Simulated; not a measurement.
**Y2MgPd2: densities and their changes**

Space group P4/mbm. The cell comes from a database of computed structures, not from a measurement.

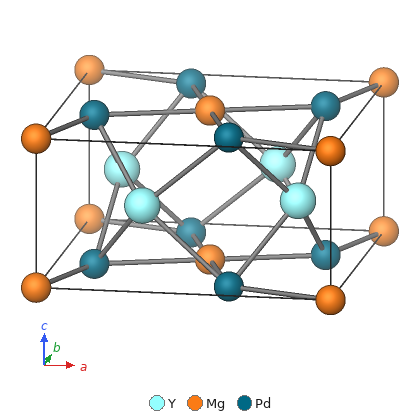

The conventional cell.

Input file:

```
crystal:
  lattice:
    - [7.611539, 0.0, 0.0]
    - [0.0, 7.611539, 0.0]
    - [0.0, 0.0, 3.89633]
  atoms:
    - { symbol: "Y", position: [0.170322, 0.670322, 0.5] }
    - { symbol: "Y", position: [0.829678, 0.329678, 0.5] }
    - { symbol: "Y", position: [0.329678, 0.170322, 0.5] }
    - { symbol: "Y", position: [0.670322, 0.829678, 0.5] }
    - { symbol: Mg, position: [0.0, 0.0, 0.0] }
    - { symbol: Mg, position: [0.5, 0.5, 0.0] }
    - { symbol: Pd, position: [0.630884, 0.130884, 0.0] }
    - { symbol: Pd, position: [0.369116, 0.869116, 0.0] }
    - { symbol: Pd, position: [0.869116, 0.630884, 0.0] }
    - { symbol: Pd, position: [0.130884, 0.369116, 0.0] }
basis:
  ecutwfc: 420
  fft_grid_basis: typed
kpoints:
  mp_grid: { grid: [6, 6, 10] }
hamiltonian:
  xc: pbe
  pseudopotentials: { kind: paw }
scf:
  occupations: { method: gaussian, width: 0.05 }
output:
  forces: true
  stress: true
  eigenvalues: true
  bader: true
  write_density: true
  volumetric_format: npy
  elf: true
```

Command:

```sh
dft run input.yaml --threads 2 --pin off --max-ram 4096MiB --backend cpu --events-out ev --progress --plain --runs-dir out
```

The picture shows the conventional cell (a = 7.61 Å, b = 7.61 Å, c = 3.90 Å, α = 90.00°, β = 90.00°, γ = 90.00°).

Method: DFT PBE, scalar-relativistic, plane waves, PAW.

Core electrons are frozen (PAW), so the maps are meaningful between the atoms, not at the nuclei.

### 1. Bonding charge

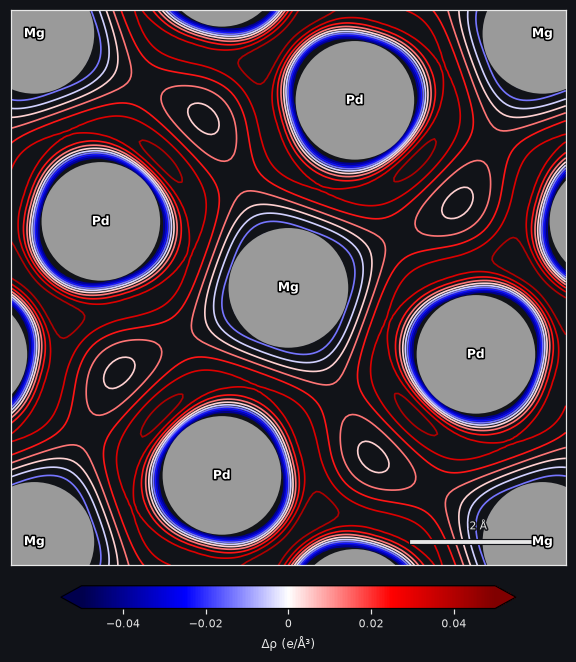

Deformation density (self-consistent density less superposed neutral spherical atoms): a map on the (001) plane of the conventional cell, with grey discs over the atomic cores. Cores are masked to 1.0 Å (Y), 0.9 Å (Mg) and 0.9 Å (Pd).

**Read the map: where is density gained and where lost?**

Pd–Pd (2.82 Å): Δρ is +0.04 e/Å³ at the midpoint.
- Pd–Y (2.89 Å): Δρ is +0.05 e/Å³ at the midpoint (this contact isn't in the plane drawn).
- Mg–Pd (2.98 Å): Δρ is +0.03 e/Å³ at the midpoint.
- Mg–Y (3.43 Å): Δρ is about zero at the midpoint (this contact isn't in the plane drawn).
- Over the whole cell, outside the masked cores, the largest gain, 0.05 e/Å³, lies 1.3 Å from a palladium nucleus and 1.7 Å from an yttrium one, and the largest loss lies at the edge of the masked core of Pd.
- In all about 0.26 e an atom is rearranged against the free atoms.
- Bader charges: Y +1.50, Mg +0.94 and Pd −1.97 e. Among metals such charges hang on how the charge between the atoms is shared out.

### 2. States by energy

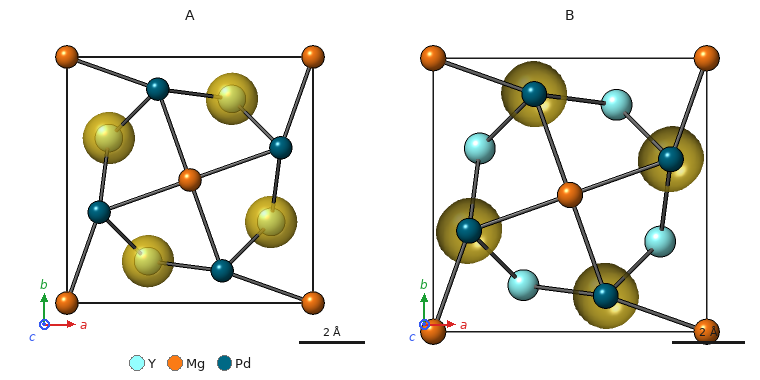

Y2MgPd2: densities of the states in two energy windows, as isosurfaces (each at a level of its own) in the conventional cell.

**The windows, about the Fermi level, are −23.01 to −22.73 eV and −4.1 to −2.1 eV. Which panel shows which?**

Panel A: −23.01 to −22.73 eV, a separate group of bands (semicore or deep states), mainly Y 4p (over 95 %).
Panel B: −4.1 to −2.1 eV, the middle third of the occupied valence band, mainly Pd 4d (85 %) and Y 4d (10 %).
The characters are Löwdin shares on a minimal set of atomic orbitals.

### 3. Taking out a sublattice

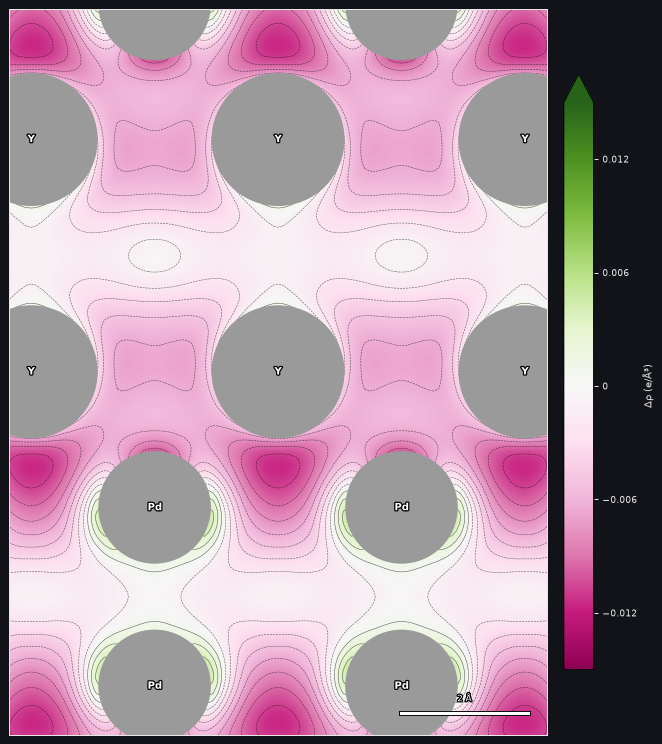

Density of the crystal less the densities of its Mg sublattice and of the rest (Y and Pd), each computed alone with the atoms in place (the rest without spin, the Mg sublattice without): a map on the (110) plane of the conventional cell, with grey discs over the atomic cores. Cores are masked to 1.0 Å (Y), 0.9 Å (Mg) and 0.9 Å (Pd).

**How does charge move when the Mg sublattice is put in?**

Over the whole cell, outside the masked cores, the largest gain, 0.02 e/Å³, lies 1.4 Å from a palladium nucleus and 1.5 Å from a magnesium one, and the largest loss lies at the edge of the masked core of Mg.
- About 0.4 e is rearranged for each Mg atom.
- By Bader's partition Mg carries +0.94 e, so it gives electrons to the rest. Among metals such charges hang on how the charge between the atoms is shared out.

**How much energy binds the Mg sublattice to the rest, with both frozen?**

E(crystal) − E(Mg sublattice) − E(rest) is −2.9 eV for each Mg atom (negative: bound). The references are the frozen sublattices, not the elements, so this isn't a formation energy. A moment in a sublattice run without spin would make it less negative.

Run times: 2.2 min (base cell), 94 s (state densities), 90 s (the rest) and 11 s (sublattice Mg), on 2 threads of Arm Neoverse N1 (shared host).
